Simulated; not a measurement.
# How the atoms sit in HCl

HCl (space group I4/mmm, No. 139), a = 5.288 Å and c = 3.064 Å. Cell and atoms were relaxed with PBEsol.

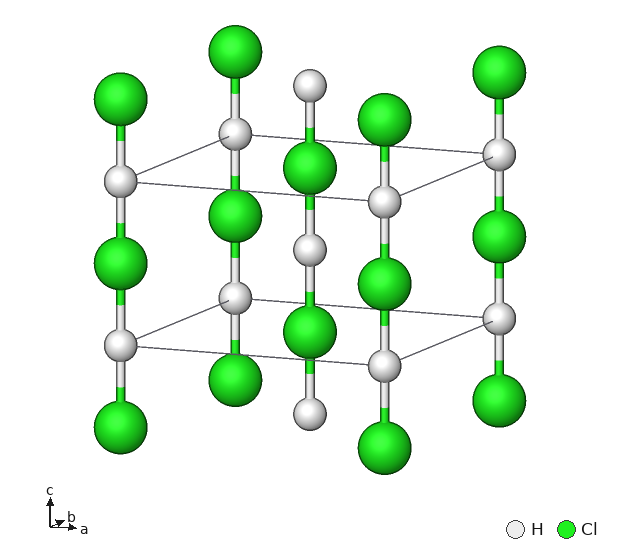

Thin lines mark the conventional cell. Atoms beyond the cell are drawn where they complete the neighbours of those inside.

Around each H lie two Cl, in a straight line, 1.53 Å away. Around each Cl lie two H, in a straight line, 1.53 Å away. The bonds drawn link the atoms into chains.

With 2 formula units in a cell of 85.7 Å³ the density is 1.41 g/cm³.

The run (cell relaxation, PBEsol, HCl, 2 atoms, k-mesh 10×10×10, cutoff 979.6 eV) took 67 s on 4 threads of Intel Xeon at 2.50GHz (Skylake/Cascade Lake), shared host.
